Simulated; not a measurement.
Single-point calculation of CdBr2

The run: single-point calculation of CdBr2 (3 atoms in the cell). Method and program: DFT, PBE, plane waves, PAW, spin-polarised.

The structure derives from an entry of the Crystallography Open Database. Figures and captions count atoms from 1; the log counts them from 0 in places.

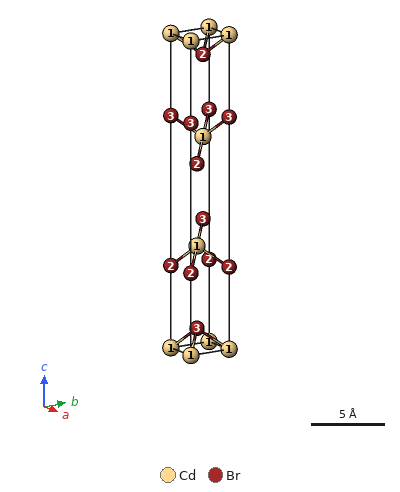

The input geometry (ball-and-stick view of the cell 3 times as large as that of the calculation, set on its symmetry axes, seen slightly off an axis; atoms are numbered from 1 in the order of the input). An atom can appear more than once, as a periodic image.

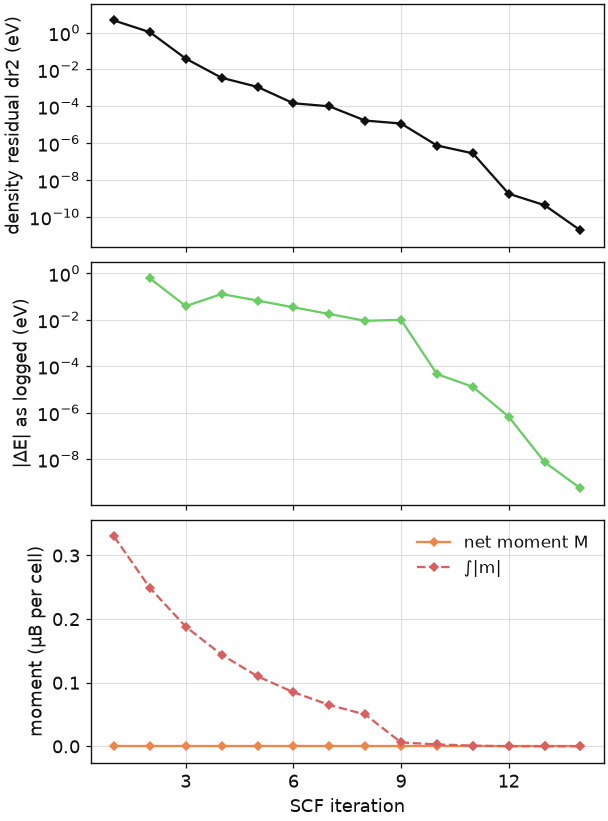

Convergence of the self-consistent field: density residual dr2, size of the energy change and magnetic moment against the SCF iteration. The residual falls at every step. The net moment stays at 0.0 μB per cell, and ∫|m| falls to zero.

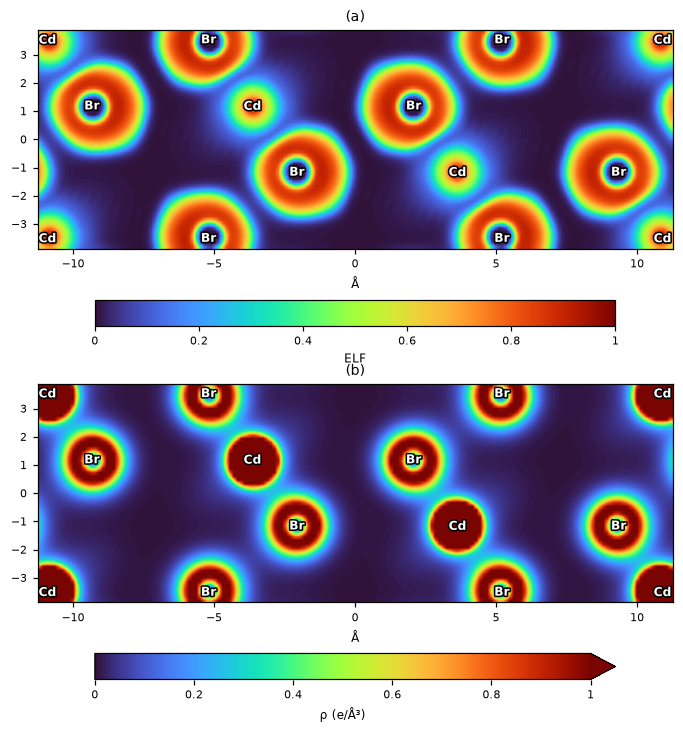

(a) electron localisation function; (b) valence charge density (pseudo) on the (110) plane of the conventional cell. Atoms in the plane: Cd and Br. The density dies away to nearly zero in the voids. The strong features right at Cd lie inside the PAW spheres (semicore, d or f shells) and say nothing about bonding. Core electrons are frozen (PAW), so the fields are smoothed inside the atomic spheres.

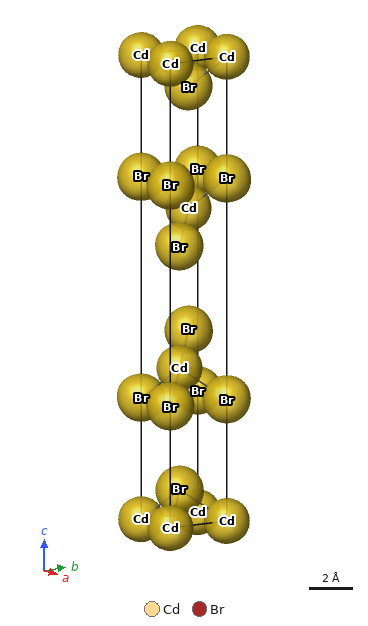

Isosurface of the valence electron density at 0.4 e/Å³ (yellow), seen slightly off an axis. Sticks mark near contacts. The outline is the cell set on symmetry axes. At this value the density breaks into separate islands; it holds about 80 % of the electrons treated as valence (semicore included). It is pinched off along the Cd–Br (2.82 Å) contacts. On the grid the lowest density along these lines, outside the cores, is 0.26 e/Å³ (Cd–Br, 2.82 Å).

These pictures come from the run below.

### Input
```yaml
crystal:
  lattice:
    - [2.032604603806, 1.17352481513, 7.269331468105]
    - [-2.032604603806, 1.17352481513, 7.269331468105]
    - [0.0, -2.34704963036, 7.269331468089]
  atoms:
    - { symbol: Cd, position: [0.0, 0.0, 0.0], spin: 1.0 }
    - { symbol: Br, position: [0.2615576575, 0.2615576575, 0.2615576575], spin: 1.0 }
    - { symbol: Br, position: [0.7384423425, 0.7384423425, 0.7384423425], spin: 2.0 }
basis:
  ecutwfc: 420
  ecutrho_ratio: 4
kpoints:
  mp_grid: { grid: [10, 10, 10] }
hamiltonian:
  xc: pbe
scf:
  occupations: { method: gaussian, width: 0.05 }
output:
  forces: true
  stress: true
  write_density: true
  write_potential: true
  elf: true
  volumetric_format: npy
magnetization:
  spin_polarized: true
```

Launch command:
```bash
dft run input.yaml --threads 2 --pin off --max-ram 2662MiB --backend cpu --events-out ev --progress --plain --runs-dir out
```

### The program's output
```
basis.fft_grid_basis auto: the FFT boxes are laid along the combinations [[1, -1, 0], [0, 1, 0], [0, -1, 1]] of the cell's own vectors, 4.065, 7.639 and 4.065 Å long. The dense box has 30×54×30 points. Along the cell's own vectors, as sized, it would have 54×54×54, 3.24 times as many. Of the 6 symmetry operations that the crystal satisfies within crystal.symmetry.tolerance (time reversal apart; of a slab, those that keep its plane) the dense box along the cell's own vectors carries 6, and the one as laid loses 4 of those. basis.fft_grid_basis: typed keeps the cell's own vectors: state it where this run's energies or levels are differenced outside the engine with another run's, or held beside a run that keeps those vectors. Those combinations have planes normal to reciprocal vector 3, as the cell's own vectors have. Each planar average written beside output.write_density, output.write_potential has a row for each plane of the box: 30. The volumetric files lie along those combinations, not along the cell's own vectors: a cube or XSF file states them, and fields.json those of NumPy files.
Engine: dft, x86_64-unknown-linux-gnu
Pseudopotentials: kind: paw
Pseudopotential: Cd, paw, valence charge 20, recommended cutoff 420 eV (normal), Cd.paw
Pseudopotential: Br, paw, valence charge 7, recommended cutoff 420 eV (normal), Br.paw
Functional definition: PBE
  parameter kappa = 0.804
  parameter beta = 0.06672455060314922
  exchange = pbe_x(kappa = kappa, mu = beta*pi^2/3)
  correlation = pbe_c(beta = beta)
Crystal: 3 atoms, lattice volume = 104.038 Å³
Basis set: ecut = 420 eV, 2017 PW (Γ), FFT grids on a1−a2, a2, −a2+a3, exchange–correlation on 60×108×60 points (8 copies of the dense FFT grid, shifted against one another)
Bands: 23, of which v1, the nominal top of the filled ones, is band 17 counted from 1 (16 counted from 0)
Symmetry: 6 space group operations
Space group: R3m (ITA 160), of the structure as read, at distance tolerance 4.7e-5 Å
Magnetic group: BNS 160.65 (UNI 1295), of the structure as read, at distance tolerance 4.7e-5 Å
k-points: 116 of 1000 (time reversal used)
Non-local potential: Cd, projectors of the file, l = 0: 3, l = 1: 2, l = 2: 2, l = 3: 1
Non-local potential: Br, projectors of the file, l = 0: 2, l = 1: 2, l = 2: 2
PAW form: soft (Blöchl's): semilocal exchange-correlation on the pseudo side does not see the compensation charge
PAW one-centre angular grid: Cd, 590 points (default); XC on 64 Gauss nodes
PAW one-centre angular grid: Br, 110 points (default); XC on 64 Gauss nodes
Initial density: superposition of atomic densities (chi_scale 0.1, normalization cell, long waves kept (reshape's long-wave potential 0.32 eV rms))
Starting moments: Σ|m| = 4 μB on 3 of 3 sites
Initial wavefunctions: pseudopotential atomic-orbital guess
Functional: x = pbe(κ = 0.804, μ = 0.2195149727645171), c = pbe(β = 0.06672455060314922)
SCF iter   1: F=—  HF=-13823.844864 eV  |F-HF|=—  |Δ(HF+E_count)|=         —  Δρ=6.01e-2 (↑3.85e-2 ↓6.01e-2)  dr2=4.52e0  dr2_m=1.78e0  M=0.000 μB ∫|m|=0.330 μB  β_m=0.30  ethr=3.10e-3  ⟨swp⟩=6.6  Hψ=26602  notcnv=0
preconditioner: auto → Resta (q_TF=auto, 2.264 Å⁻¹)  ε∞=2.9  [insulator: Δε(μ)=1.459 eV  Ē_g=13.648 eV  σ=0.050 eV  W_gap=1.00  n_scr=22 (ndim 8)  ℏωp=18.6 eV  f_vac=0.211  D(μ)=0.00/eV (n_scr^D=0)  ε∞_Penn≈2.9]
spin=Collinear: Resta preconditioning applied to the charge; magnetization (m = ρ↑ − ρ↓) channel mixes plain (no charge-response kernel on spin).
SCF iter   2: F=—  HF=-13823.250248 eV  |F-HF|=—  |Δ(HF+E_count)|=   5.95e-1  Δρ=3.76e-2 (↑2.75e-2 ↓3.76e-2)  dr2=1.05e0  dr2_m=8.93e-1  M=0.000 μB ∫|m|=0.249 μB  β_m=0.30  ethr=3.10e-3  ⟨swp⟩=3.0  Hψ=11747  notcnv=0  defer=317
SCF iter   3: F=—  HF=-13823.211772 eV  |F-HF|=—  |Δ(HF+E_count)|=   3.85e-2  Δρ=2.26e-2 (↑2.26e-2 ↓2.18e-2)  dr2=3.85e-2  dr2_m=4.51e-1  M=0.000 μB ∫|m|=0.188 μB  β_m=0.30  ethr=3.08e-3  ⟨swp⟩=3.0  Hψ=9547  notcnv=0  defer=317
SCF iter   4: F=—  HF=-13823.338603 eV  |F-HF|=—  |Δ(HF+E_count)|=   1.27e-1  Δρ=1.60e-2 (↑1.49e-2 ↓1.60e-2)  dr2=3.50e-3  dr2_m=2.28e-1  M=0.000 μB ∫|m|=0.144 μB  β_m=0.30  ethr=1.13e-4  ⟨swp⟩=2.2  Hψ=12011  notcnv=0  defer=313
SCF iter   5: F=—  HF=-13823.404822 eV  |F-HF|=—  |Δ(HF+E_count)|=   6.62e-2  Δρ=1.12e-2 (↑1.09e-2 ↓1.12e-2)  dr2=1.12e-3  dr2_m=1.16e-1  M=0.000 μB ∫|m|=0.110 μB  β_m=0.30  ethr=1.03e-5  ⟨swp⟩=2.1  Hψ=7678  notcnv=0  defer=313
SCF iter   6: F=—  HF=-13823.438867 eV  |F-HF|=—  |Δ(HF+E_count)|=   3.40e-2  Δρ=7.93e-3 (↑7.87e-3 ↓7.93e-3)  dr2=1.45e-4  dr2_m=5.95e-2  M=0.000 μB ∫|m|=0.085 μB  β_m=0.30  ethr=3.29e-6  ⟨swp⟩=2.0  Hψ=7998  notcnv=0  defer=313
SCF iter   7: F=—  HF=-13823.456367 eV  |F-HF|=—  |Δ(HF+E_count)|=   1.75e-2  Δρ=5.76e-3 (↑5.76e-3 ↓5.55e-3)  dr2=9.90e-5  dr2_m=3.05e-2  M=0.000 μB ∫|m|=0.065 μB  β_m=0.30  ethr=4.26e-7  ⟨swp⟩=2.1  Hψ=9225  notcnv=0  defer=313
Mixer restart at iter 7: flushing history
spin-set hold released at iteration 7 (site moments contracting): the magnetisation degrees of freedom join the quasi-Newton model from the next iteration; the mixer history was flushed
SCF iter   8: F=—  HF=-13823.465275 eV  |F-HF|=—  |Δ(HF+E_count)|=   8.91e-3  Δρ=4.10e-3 (↑4.10e-3 ↓4.02e-3)  dr2=1.67e-5  dr2_m=1.57e-2  M=0.000 μB ∫|m|=0.050 μB  β_m=0.65  ethr=2.91e-7  ⟨swp⟩=2.0  Hψ=8418  notcnv=0  defer=313
SCF iter   9: F=—  HF=-13823.475042 eV  |F-HF|=—  |Δ(HF+E_count)|=   9.77e-3  Δρ=1.70e-4 (↑1.70e-4 ↓1.57e-4)  dr2=1.15e-5  dr2_m=2.17e-5  M=0.000 μB ∫|m|=0.006 μB  β_m=0.66  ethr=4.92e-8  ⟨swp⟩=3.5  Hψ=13057  notcnv=0  defer=313
SCF iter  10: F=—  HF=-13823.475088 eV  |F-HF|=—  |Δ(HF+E_count)|=   4.54e-5  Δρ=7.17e-5 (↑7.17e-5 ↓7.07e-5)  dr2=7.38e-7  dr2_m=4.62e-6  M=0.000 μB ∫|m|=0.003 μB  β_m=0.79  ethr=3.37e-8  ⟨swp⟩=2.0  Hψ=9015  notcnv=0  defer=313
SCF iter  11: F=—  HF=-13823.475101 eV  |F-HF|=—  |Δ(HF+E_count)|=   1.28e-5  Δρ=1.92e-5 (↑1.92e-5 ↓1.79e-5)  dr2=2.79e-7  dr2_m=2.48e-7  M=0.000 μB ∫|m|=0.001 μB  β_m=0.81  ethr=2.17e-9  ⟨swp⟩=3.2  Hψ=10643  notcnv=0  defer=313
SCF iter  12: F=—  HF=-13823.475101 eV  |F-HF|=—  |Δ(HF+E_count)|=   6.60e-7  Δρ=1.46e-6 (↑1.46e-6 ↓1.44e-6)  dr2=1.78e-9  dr2_m=1.81e-9  M=0.000 μB ∫|m|=0.000 μB  β_m=0.89  ethr=2.94e-10  ⟨swp⟩=14.1  Hψ=43595  notcnv=0
SCF iter  13: F=—  HF=-13823.475101 eV  |F-HF|=—  |Δ(HF+E_count)|=   7.37e-9  Δρ=3.92e-7 (↑3.58e-7 ↓3.92e-7)  dr2=4.25e-10  dr2_m=8.64e-11  M=0.000 μB ∫|m|=0.000 μB  β_m=0.90  ethr=5.25e-12  ⟨swp⟩=8.3  Hψ=30009  notcnv=0
SCF iter  14: F=-13823.475101 eV  HF=-13823.475101 eV  |F-HF|=4.18e-11  |Δ(HF+E_count)|=  5.46e-10  Δρ=6.25e-8 (↑6.25e-8 ↓5.76e-8)  dr2=1.82e-11  dr2_m=1.74e-12  M=0.000 μB ∫|m|=0.000 μB  ethr=1.25e-12  ⟨swp⟩=7.6  Hψ=28253  notcnv=0
SCF 1 converged in 14 iterations: F = -13823.475101 eV  dr2 = 1.82e-11
  greatest PAW one-centre occupation: 1.000 electrons in one spin orbital (limit 2), on the Cd atom at site 0 (counted from 0), in its partial waves of l = 0
WARN: the starting moments were not kept: the SCF closed with an absolute magnetisation of 1.2e-6 μB, where they sum to 4 μB in size (3 sites). That is at most 0.1 of that sum. Measured as dr2_m measures the in/out step, that magnetisation stands 1.1e-13 eV from none, at or under the dr2_threshold of 1.0e-7 eV: it is no larger than a step whose dr2_m would equal this threshold. The system may hold no moment; this SCF shows only that its start led to no more than that. To try another start: raise the starting moments (crystal.atoms[].spin, magnetization.per_species, magnetization.initial_magnetization, or on a non-collinear deck that types none of these the spinor_matrix: blocks that start its atoms; where the total moment is fixed, keep their sum and leave initial_magnetization as it is; typed ones take the place of any that the run laid by itself, positive ones on a crystal's lanthanoids without a Hubbard term where scf.initial_density.shell_occupations: [] is typed) or, if the notice of its spin-set hold's release reads "site moments contracting" or "site moments show no strong build", lengthen the hold (scf.mixing.spin_hold: { on: { confirm: 4 } }). Each may lead to a state that holds a moment. A second SCF, from the converged charge density, with the starting moments and any scf.initial_density.shell_occupations laid on it anew, would have followed, and was not run: the deck does not ask for one (magnetization.retry_lost_moments is false, the default). To let it run, set magnetization.retry_lost_moments: true and run the deck again, where that key's refused combinations let it; where memory then withholds it, that run's warning says so.
SCF converged after 14 iterations
Magnetization: 0.0000 μB (17.0000 up, 17.0000 down)
Absolute magnetization: 0.0000 μB (∫|ρ↑−ρ↓|, with the PAW one-centre terms)
Spin contamination: 0.0000 ħ² per cell (⟨S²⟩ above its minimum at these occupations)
Per-site moments (μB) at R_I (Å): [(3.780979213084865e-8, 1.1637146658403867), (-2.0158399596706506e-7, 1.1637146658403872), (-2.0457371780055677e-7, 1.1637146658403867)]
Free energy (F): -13823.475101 eV
Harris-Foulkes:  -13823.475101 eV  (|F-HF|=4.18e-11)
Internal energy: -13823.475101 eV  (E = F + TS)
E sigma→0 (E₀):  -13823.475101 eV
Fermi energy:    3.655301 eV
--- Per-component energies (eV) ---
  E_band       = -631.490610
  E_kinetic    = 769.776885
  E_local      = -6031.021321  (includes V_loc(G=0)·N_el)
  E_nonlocal   = 175.551970
  E_hartree    = 2723.339561
  E_xc         = -703.889287
  E_vxc        = -426.340830  (∫ρ·V_xc dr)
  E_paw        = -8578.369881  (= ΣΔE_a)
  E_vpaw       = -566.136345  (= ΣTr[D̂ρ^β])
  E_aug_tail   = 0.000015  (compensation charges beyond the density's cutoff)
  E_ewald      = -2178.863043
  E_smearing   = -0.000000  (= −TS)
  E_closure    = 0.000000  (closes the sum)
  Σ components = -13823.475101   (vs F -13823.475101, Δ=0.00e0)
--- Forces (eV/Å), atoms counted from 1 ---
  atom   1  Cd     0.00000000    -0.00000000     0.00000100
  atom   2  Br     0.00000000     0.00000000    -0.00102366
  atom   3  Br    -0.00000000    -0.00000000     0.00102273
  max |Σ_I F_I| component: 6.95e-8 eV/Å
--- Stress (GPa, compression-positive) ---
       -0.001026       0.000000      -0.000000
        0.000000      -0.001026       0.000000
       -0.000000       0.000000      -0.002763
  P = ⅓ Tr σ = -0.0016 GPa (-0.016 kbar)
--- Band table (eV; the first three rows and the last of 232) ---
  k-point 0 ↑: bands = ["-98.4490", "-59.5288", "-59.5268", "-59.5268", "-11.2924", "-10.8653", "-4.6416", "-4.6416", "-4.5038", "-4.3755", "-4.3755", "-0.7404", "1.8016", "1.8031", "1.8031", "2.1558", "2.1558", "5.1341", "7.6224", "10.2369", "10.2369", "10.6483", "12.9989"]
  k-point 1 ↑: bands = ["-98.4490", "-59.5288", "-59.5268", "-59.5268", "-11.2580", "-10.8600", "-4.6296", "-4.6211", "-4.4888", "-4.3811", "-4.3754", "-0.7357", "1.4851", "1.7057", "1.8129", "1.9328", "2.1532", "5.4688", "7.9836", "9.5430", "10.3852", "11.1421", "12.5001"]
  k-point 2 ↑: bands = ["-98.4490", "-59.5288", "-59.5270", "-59.5268", "-11.1651", "-10.8470", "-4.6035", "-4.5686", "-4.4471", "-4.3940", "-4.3685", "-0.7515", "0.8808", "1.4152", "1.4750", "1.8580", "2.1317", "6.0651", "8.4935", "9.2692", "10.7071", "11.2103", "11.7588"]
  k-point 115 ↓: bands = ["-98.4490", "-59.5288", "-59.5268", "-59.5268", "-11.2722", "-10.8897", "-4.6415", "-4.6415", "-4.4993", "-4.3755", "-4.3755", "-0.5640", "1.3569", "1.7852", "1.7852", "2.1733", "2.1733", "5.7417", "7.5021", "10.2902", "10.2902", "10.3339", "12.5131"]
```

### File v_z.tsv
```
# z_ang	v_es[eV]	v_tot_up[eV]	v_tot_dn[eV]
# format = dft-planar-average/11
# xc	pbe
# density_cutoff_ev	1680
# datasets	Cd=:simpson_from_first_knot:soft	Br=:simpson_from_first_knot:soft
# lattice	2.032604604	1.173524815	7.269331468
# lattice	-2.032604604	1.173524815	7.269331468
# lattice	0.000000000	-2.347049630	7.269331468
# sites	3
# site	48	0.000000000	0.000000000	0.000000000
# site	35	0.000000000	-0.000000000	5.704047931
# site	35	0.000000000	-0.000000000	16.103946473
0.000000	3.135822e0	-5.809126e0	-5.809125e0
0.254628	2.978562e0	-5.926056e0	-5.926056e0
0.509256	2.579339e0	-6.216015e0	-6.216015e0
0.763884	2.073982e0	-6.579910e0	-6.579910e0
1.018512	1.608098e0	-6.911362e0	-6.911361e0
1.273139	1.310911e0	-7.085399e0	-7.085398e0
1.527767	1.247705e0	-7.011398e0	-7.011397e0
1.782395	1.426046e0	-6.660109e0	-6.660108e0
2.037023	1.806704e0	-6.065608e0	-6.065607e0
2.291651	2.327671e0	-5.299690e0	-5.299689e0
2.546279	2.948988e0	-4.427608e0	-4.427607e0
2.800907	3.681605e0	-3.470108e0	-3.470107e0
3.055535	4.508865e0	-2.469925e0	-2.469924e0
3.310162	5.348893e0	-1.529942e0	-1.529941e0
3.564790	6.034304e0	-8.159016e-1	-8.159004e-1
3.819418	6.307442e0	-5.433784e-1	-5.433769e-1
4.074046	6.034304e0	-8.159022e-1	-8.159007e-1
4.328674	5.348894e0	-1.529943e0	-1.529942e0
4.583302	4.508865e0	-2.469926e0	-2.469925e0
4.837930	3.681606e0	-3.470108e0	-3.470107e0
5.092558	2.948989e0	-4.427609e0	-4.427607e0
5.347185	2.327672e0	-5.299690e0	-5.299689e0
5.601813	1.806705e0	-6.065608e0	-6.065606e0
5.856441	1.426047e0	-6.660109e0	-6.660108e0
6.111069	1.247705e0	-7.011398e0	-7.011397e0
6.365697	1.310912e0	-7.085399e0	-7.085398e0
6.620325	1.608098e0	-6.911361e0	-6.911361e0
6.874953	2.073982e0	-6.579910e0	-6.579909e0
7.129581	2.579339e0	-6.216015e0	-6.216014e0
7.384209	2.978562e0	-5.926056e0	-5.926056e0
```

### Results in brief

| quantity | value |
| --- | --- |
| outcome | converged |
| space group (tolerance 0.01 Å) | R-3m (166) |
| electrons treated | 34 |
| free energy | −13823.4751 eV |
| Fermi energy | 3.655 eV |
| gap on the k-point mesh | 2.96 eV |
| net moment of the cell | 0.00 μB |
| integrated absolute moment | 0.00 μB |
| pressure | 0.00 GPa |
| largest force (length of the vector) | 0.001 eV/Å |
| hardware | 2 threads of Intel Xeon (Sapphire Rapids), 32 GiB of memory available, shared host |
| wall time | 31 s (CPU time 61 s) |
| peak memory | 0.78 GiB |

### Remarks

Settings chosen away from the usual ones: magnetization = {"spin_polarized": true}. The program warns: some starting moments were not kept.
